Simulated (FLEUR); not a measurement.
# How all numerical settings together moves the magnetism of MnAs, part 3 of 3

Two starts of MnAs are run at each rung of all numerical settings together. Which rung is enough?

FLEUR MaX-R8.1; PBE; all-electron FLAPW, Dirac cores, scalar-relativistic bands.

So far, largest spin moment in the muffin-tin sphere (μB): step 2 (rung 1 (Kmax 2.34 1/bohr, mesh 4×4×2), start ferro ++) 2.87; step 5 (rung 2 (Kmax 2.88 1/bohr, mesh 6×6×6), start antiferro +-) 3.15; step 6 (rung 3 (Kmax 3.6 1/bohr, mesh 8×8×8), start ferro ++) 3.32; step 7 (rung 3 (Kmax 3.6 1/bohr, mesh 8×8×8), start antiferro +-) 3.16; step 8 (rung 4 (Kmax 4.14 1/bohr, mesh 12×12×6), start ferro ++) 3.34.

The database entry behind the starting cell differs from later determinations by our own check (0.1 to 0.3 % short, probably kX units), so it need not match the best structure at ambient conditions.

## (9) Rung 4 (Kmax 4.14 1/bohr, mesh 12×12×6), start antiferro +-

inp.xml reads:

```
<?xml version="1.0" encoding="UTF-8" standalone="no"?>
<fleurInput fleurInputVersion="0.39">
   <comment>
      MnAs
   </comment>
   <calculationSetup>
      <cutoffs Kmax="4.14" Gmax="12.4" GmaxXC="12.4" numbands="0"/>
      <scfLoop itmax="90" minDistance="0.00002" maxIterBroyd="15" imix="Anderson" alpha="0.05" precondParam="0.0" spinf="2.0" sdNocoIR="T"/>
      <coreElectrons ctail="T" frcor="F" kcrel="0" coretail_lmax="0"/>
      <xcFunctional name="pbe" relativisticCorrections="F"/>
      <magnetism jspins="2"/>
      <soc l_soc="F" theta="0.0" phi="0.0" spav="F"/>
      <expertModes spex="0" secvar="F"/>
      <geometryOptimization l_f="F" forcealpha="1.0" forcemix="BFGS" epsdisp="0.00001" epsforce="0.00001"/>
      <ldaU l_linMix="F" mixParam="0.05" spinf="1.0"/>
   </calculationSetup>
   <cell>
      <bzIntegration valenceElectrons="60.0" mode="hist" fermiSmearingEnergy="0.00293995">
         <kPointListSelection listName="default-1"/>
         <xi:include xmlns:xi="http://www.w3.org/2001/XInclude" href="kpts.xml"> </xi:include>
      </bzIntegration>
      <xi:include xmlns:xi="http://www.w3.org/2001/XInclude" href="sym.xml"> </xi:include>
      <bulkLattice scale="1.0">
         <bravaisMatrix>
            <row-1>    7.0108839222282047     0.0000000000188973     0.0000000000000000</row-1>
            <row-2>   -3.5054419611141023     6.0716035796279417     0.0000000000000000</row-2>
            <row-3>    0.0000000000000000     0.0000000000000000    10.7544313750985996</row-3>
         </bravaisMatrix>
      </bulkLattice>
   </cell>
   <atomSpecies>
      <species name="Manganese 3.501" element="Mn" atomicNumber="25">
         <mtSphere radius="2.37" gridPoints="783" logIncrement="0.016"/>
         <atomicCutoffs lmax="10" lnonsphr="8"/>
         <electronConfig flipSpins="F">
            <coreConfig>(1s1/2) (2s1/2) (2p1/2) (2p3/2)</coreConfig>
            <valenceConfig>(3s1/2) (3p1/2) (3p3/2) (4s1/2) (3d3/2) (3d5/2)</valenceConfig>
            <stateOccupation state="(3d3/2)" spinUp="1.2505" spinDown="0.7495"/>
            <stateOccupation state="(3d5/2)" spinUp="3.0" spinDown="0.0"/>
         </electronConfig>
         <energyParameters s="4" p="4" d="3" f="4"/>
         <lo type="SCLO" l="0" n="3" eDeriv="0"/>
         <lo type="SCLO" l="1" n="3" eDeriv="0"/>
      </species>
      <species name="Manganese -3.501" element="Mn" atomicNumber="25">
         <mtSphere radius="2.37" gridPoints="783" logIncrement="0.016"/>
         <atomicCutoffs lmax="10" lnonsphr="8"/>
         <electronConfig flipSpins="F">
            <coreConfig>(1s1/2) (2s1/2) (2p1/2) (2p3/2)</coreConfig>
            <valenceConfig>(3s1/2) (3p1/2) (3p3/2) (4s1/2) (3d3/2) (3d5/2)</valenceConfig>
            <stateOccupation state="(3d3/2)" spinUp="0.7495" spinDown="1.2505"/>
            <stateOccupation state="(3d5/2)" spinUp="0.0" spinDown="3.0"/>
         </electronConfig>
         <energyParameters s="4" p="4" d="3" f="4"/>
         <lo type="SCLO" l="0" n="3" eDeriv="0"/>
         <lo type="SCLO" l="1" n="3" eDeriv="0"/>
      </species>
      <species name="Arsenic (As)" element="As" atomicNumber="33">
         <mtSphere radius="2.37" gridPoints="783" logIncrement="0.016"/>
         <atomicCutoffs lmax="10" lnonsphr="8"/>
         <electronConfig flipSpins="F">
            <coreConfig>(1s1/2) (2s1/2) (2p1/2) (2p3/2) (3s1/2) (3p1/2) (3p3/2)</coreConfig>
            <valenceConfig>(4s1/2) (3d3/2) (3d5/2) (4p1/2) (4p3/2)</valenceConfig>
            <stateOccupation state="(4p1/2)" spinUp="0.500000" spinDown="0.500000"/>
            <stateOccupation state="(4p3/2)" spinUp="1.000000" spinDown="1.000000"/>
         </electronConfig>
         <energyParameters s="4" p="4" d="3" f="4"/>
      </species>
   </atomSpecies>
   <atomGroups>
      <atomGroup species="Manganese 3.501">
         <relPos label="                   1">.0000000000 .0000000000 .0000000000</relPos>
         <force calculate="T" relaxXYZ="TTT"/>
      </atomGroup>
      <atomGroup species="Manganese -3.501">
         <relPos label="                   2">.0000000000 .0000000000 1.000/2.000</relPos>
         <force calculate="T" relaxXYZ="TTT"/>
      </atomGroup>
      <atomGroup species="Arsenic (As)">
         <relPos label="                   3">1.000/3.000 -1.000/3.000 1.000/4.000</relPos>
         <relPos label="                   4">-1.000/3.000 1.000/3.000 -1.000/4.000</relPos>
         <force calculate="T" relaxXYZ="TTT"/>
      </atomGroup>
   </atomGroups>
   <output dos="F" band="F" slice="F">
      <bandDOS minEnergy="-.5*Htr" maxEnergy="0.5*Htr" sigma="0.015" storeEVData="T"/>
      <plotting iplot="0" polar="F">
         <plot TwoD="T" vec1="  1.0  0.0  0.0" vec2="  0.0  1.0  0.0" vec3="  0.0  0.0  1.0" zero="  0.0  0.0  0.0" file="plot"/>
      </plotting>
      <moessbauerParams electricFieldGradient="F" isomerShift="F" coreHyperfine="F" valenceHyperfine="F"/>
   </output>
</fleurInput>
```

crystal.txt reads:

```
MnAs
&input film=F cartesian=F /
3.70999999998  0.00000000001  0.00000000000
-1.85499999999  3.21295424802  0.00000000000
0.00000000000  0.00000000000  5.69100000000
1.8897261246
1.0 1.0 1.0

4
25 0.00000000000  0.00000000000  0.00000000000 : 3.501
25 0.00000000000  0.00000000000  0.50000000000 : -3.501
33 0.33333333333  0.66666666667  0.25000000000
33 0.66666666667  0.33333333333  0.75000000000

&kpt div1=12 div2=12 div3=6 gamma=T /
```

Run with:

```console
OMP_NUM_THREADS=1 inpgen -f crystal.txt > inpgen.log  # inp.xml is then edited as shown
OMP_NUM_THREADS=1 mpirun -n 4 fleur_MPI > fleur.log
```

The log of the run:

```text
[banner, memory and clock lines left out]
Welcome to FLEUR        (www.flapw.de)
      MaX-Release 8.1          (www.max-centre.eu)

 ========== k-point set info ==========
 Selected k-point list: default-1
 k-point list type: mesh
 12 x 12 x 6
 Number of k points: 100

 [... set-up left out ...]
 Iteration:     1   Distance:       6.92463187 me/bohr^3
 Iteration:     2   Distance:       6.10241326 me/bohr^3
 Iteration:     3   Distance:       5.35732494 me/bohr^3
 Iteration:     4   Distance:       2.30718664 me/bohr^3
 Iteration:     5   Distance:       1.77537371 me/bohr^3
[...]
<sumOfEigenvalues value="    -3949.1705806669">
               <coreElectrons value="-3905.3396899103"/>
               <valenceElectrons value="-43.8308907566"/>
            </sumOfEigenvalues>
         [... left out ...]
            <freeEnergy value="-6839.5004342425"/>
            <extrapolationTo0K value="-6839.4989886207"/>
         </totalEnergy>
         <densityConvergence units="me/bohr^3">
            <chargeDensity spin="1" distance="0.0000108435"/>
            <chargeDensity spin="2" distance="0.0000078356"/>
            <overallChargeDensity distance="0.0000151900"/>
            <spinDensity distance="0.0000112792"/>
         </densityConvergence>
      </iteration>
```

Wall time 3.4 min (4 MPI ranks of Arm Neoverse V1, shared host); peak memory 0.37 GiB; 13 min of CPU time.

This step gave:

```yaml
free_energy: -186112.2880 eV
program_s_band_gap_on_this_mesh_in_a_metal_only_a_level_spacing: 6.90e-9 eV
magnetization: 0 μB
final_state: antiferromagnetic
largest_moment: 3.156 μB
```

This start lies +106.1 meV a seeded atom from the first, a change of -2.7 meV since rung 3; its largest moment is 3.16 μB.

## (10) Another try

An input with a fault is tried, to see how the program answers.

inp.xml reads:

```
<?xml version="1.0" encoding="UTF-8" standalone="no"?>
<fleurInput fleurInputVersion="0.39">
   <comment>
      MnAs
   </comment>
   <calculationSetup>
      <cutoffs Kmax="3.6" Gmax="10.8" GmaxXC="10.8" numbands="0"/>
      <scfLoop itmax="75" minDistance="0.00002" maxIterBroyd="15" imix="Anderson" alpha="0.05" precondParam="0.0" spinf="2.0" sdNocoIR="T"/>
      <coreElectrons ctail="T" frcor="F" kcrel="0" coretail_lmax="0"/>
      <xcFunctional name="pbe96" relativisticCorrections="F"/>
      <magnetism jspins="2"/>
      <soc l_soc="F" theta="0.0" phi="0.0" spav="F"/>
      <expertModes spex="0" secvar="F"/>
      <geometryOptimization l_f="F" forcealpha="1.0" forcemix="BFGS" epsdisp="0.00001" epsforce="0.00001"/>
      <ldaU l_linMix="F" mixParam="0.05" spinf="1.0"/>
   </calculationSetup>
   <cell>
      <bzIntegration valenceElectrons="60.0" mode="hist" fermiSmearingEnergy="0.00293995">
         <kPointListSelection listName="default-1"/>
         <xi:include xmlns:xi="http://www.w3.org/2001/XInclude" href="kpts.xml"> </xi:include>
      </bzIntegration>
      <xi:include xmlns:xi="http://www.w3.org/2001/XInclude" href="sym.xml"> </xi:include>
      <bulkLattice scale="1.0">
         <bravaisMatrix>
            <row-1>    7.0108839222282047     0.0000000000188973     0.0000000000000000</row-1>
            <row-2>   -3.5054419611141023     6.0716035796279417     0.0000000000000000</row-2>
            <row-3>    0.0000000000000000     0.0000000000000000    10.7544313750985996</row-3>
         </bravaisMatrix>
      </bulkLattice>
   </cell>
   <atomSpecies>
      <species name="Manganese 3.501" element="Mn" atomicNumber="25">
         <mtSphere radius="2.37" gridPoints="783" logIncrement="0.016"/>
         <atomicCutoffs lmax="8" lnonsphr="6"/>
         <electronConfig flipSpins="F">
            <coreConfig>(1s1/2) (2s1/2) (2p1/2) (2p3/2)</coreConfig>
            <valenceConfig>(3s1/2) (3p1/2) (3p3/2) (4s1/2) (3d3/2) (3d5/2)</valenceConfig>
            <stateOccupation state="(3d3/2)" spinUp="1.2505" spinDown="0.7495"/>
            <stateOccupation state="(3d5/2)" spinUp="3.0" spinDown="0.0"/>
         </electronConfig>
         <energyParameters s="4" p="4" d="3" f="4"/>
         <lo type="SCLO" l="0" n="3" eDeriv="0"/>
         <lo type="SCLO" l="1" n="3" eDeriv="0"/>
      </species>
      <species name="Arsenic (As)" element="As" atomicNumber="33">
         <mtSphere radius="2.37" gridPoints="783" logIncrement="0.016"/>
         <atomicCutoffs lmax="8" lnonsphr="6"/>
         <electronConfig flipSpins="F">
            <coreConfig>(1s1/2) (2s1/2) (2p1/2) (2p3/2) (3s1/2) (3p1/2) (3p3/2)</coreConfig>
            <valenceConfig>(4s1/2) (3d3/2) (3d5/2) (4p1/2) (4p3/2)</valenceConfig>
            <stateOccupation state="(4p1/2)" spinUp="0.500000" spinDown="0.500000"/>
            <stateOccupation state="(4p3/2)" spinUp="1.000000" spinDown="1.000000"/>
         </electronConfig>
         <energyParameters s="4" p="4" d="3" f="4"/>
      </species>
   </atomSpecies>
   <atomGroups>
      <atomGroup species="Manganese 3.501">
         <relPos label="                   1">.0000000000 .0000000000 .0000000000</relPos>
         <relPos label="                   2">.0000000000 .0000000000 1.000/2.000</relPos>
         <force calculate="T" relaxXYZ="TTT"/>
      </atomGroup>
      <atomGroup species="Arsenic (As)">
         <relPos label="                   3">1.000/3.000 -1.000/3.000 1.000/4.000</relPos>
         <relPos label="                   4">-1.000/3.000 1.000/3.000 -1.000/4.000</relPos>
         <force calculate="T" relaxXYZ="TTT"/>
      </atomGroup>
   </atomGroups>
   <output dos="F" band="F" slice="F">
      <bandDOS minEnergy="-.5*Htr" maxEnergy="0.5*Htr" sigma="0.015" storeEVData="T"/>
      <plotting iplot="0" polar="F">
         <plot TwoD="T" vec1="  1.0  0.0  0.0" vec2="  0.0  1.0  0.0" vec3="  0.0  0.0  1.0" zero="  0.0  0.0  0.0" file="plot"/>
      </plotting>
      <moessbauerParams electricFieldGradient="F" isomerShift="F" coreHyperfine="F" valenceHyperfine="F"/>
   </output>
</fleurInput>
```

crystal.txt reads:

```
MnAs
&input film=F cartesian=F /
3.70999999998  0.00000000001  0.00000000000
-1.85499999999  3.21295424802  0.00000000000
0.00000000000  0.00000000000  5.69100000000
1.8897261246
1.0 1.0 1.0

4
25 0.00000000000  0.00000000000  0.00000000000 : 3.501
25 0.00000000000  0.00000000000  0.50000000000 : 3.501
33 0.33333333333  0.66666666667  0.25000000000
33 0.66666666667  0.33333333333  0.75000000000

&kpt div1=12 div2=12 div3=6 gamma=T /
```

The log of the run:

```text
Welcome to FLEUR        (www.flapw.de)
      MaX-Release 8.1          (www.max-centre.eu)
inp.xml:10: Schemas validity error : Element 'xcFunctional', attribute 'name': [facet 'enumeration'] The value 'pbe96' is not an element of the set {'x-a', 'mjw', 'pz', 'bh', 'wign', 'hl', 'vwn', 'xal', 'l91', 'pw91', 'pbe', 'rpbe', 'Rpbe', 'wc', 'PBEs', 'pbe0', 'hse', 'vhse', 'lhse', 'hf', 'LibXC'}.
**************FLEUR-Error*****************
Error message: XML document cannot be validated against Schema.
Error occurred in subroutine: xml%ValidateDoc
Hint: If there are no details listed above this message use 'xmllint --xinclude --schema FleurInputSchema.xsd inp.xml'.
Error from PE:0/4
*****************************************

Memory (rank 0): 0.025 GB (peak 0.025 GB)
```

Run time: 2.5 s. Hardware: 4 MPI ranks; peak memory 0.1 GiB.

The program refused the input before any cycle.

The program's message: “XML document cannot be validated against Schema.”

The fault in the input: an unknown functional.

The functional must be one that the program lists.

## (11) Side by side

Ladder, by row:

| rung | Kmax (1/bohr) | mesh | lmax, lnonsphr | state from the first start | state from the second start | second less first (meV a seeded atom) | moment, first (μB) | moment, second (μB) | CPU time (s), all starts |
| --- | --- | --- | --- | --- | --- | --- | --- | --- | --- |
| 1 | 2.34 | 4x4x2 | 6, 4 | ferromagnetic | antiferromagnetic | 95.03 | 2.871 | 2.972 | 45.17 |
| 2 | 2.88 | 6x6x6 | 6, 6 | ferromagnetic | antiferromagnetic | 92.72 | 3.358 | 3.153 | 101.3 |
| 3 | 3.6 | 8x8x8 | 8, 6 | ferromagnetic | antiferromagnetic | 108.8 | 3.324 | 3.161 | 389.7 |
| 4 | 4.14 | 12x12x6 | 10, 8 | ferromagnetic | antiferromagnetic | 106.1 | 3.336 | 3.156 | 1283 |

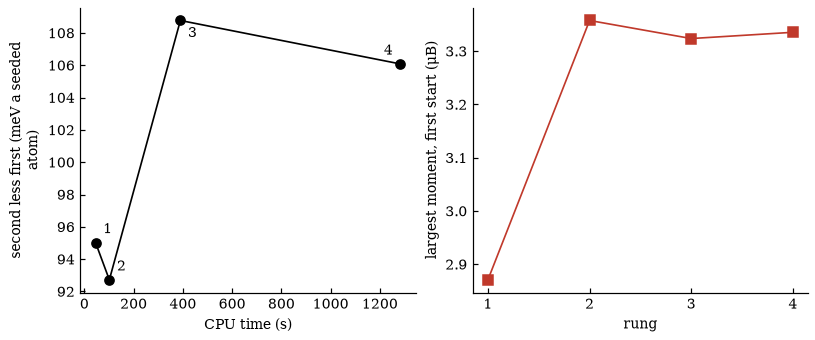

Result against cost, rungs numbered as in the table, and the moment by rung.

## (12) Summary of results

| Item | Value |
| --- | --- |
| range of the moment in the table, first start | 2.87 to 3.36 μB |
| range of CPU time | 45 s to 21 min |
| range of the energy difference | 92.7 to 109 meV a seeded atom |
| first rung from which all stay within 5.3 meV of the last, moments within 0.06 μB | 3 |

**Reading.** From rung 3 on the result stays within 2.7 meV of the last rung, inside the margin of 5.3 meV (5 % of the last value, 2 meV at least; moments within 0.06 μB), at 30 % of the last rung's cost. The first start ends lower on every rung, so the sign of the difference is steady; whether functional and cell give the true order is another matter. Differences are of free energies, so a wide smearing enters them.

[Logs and program files are shortened in this print: banners, set-up blocks, solver, clock and traceback lines can be left out without a mark of their own.]

[Logs are printed without paths, hosts, clocks, repeated set-up lines and the standing remarks that a program may print on its own settings, such as how far it seeks lower states.]

[Hosts, paths, dates, database ids (printed as entryN), source tags and the programs' standing remarks are cut or masked in the printed files.]

[Where a cell is said to come from a database of computed structures, the database is the Materials Project.]
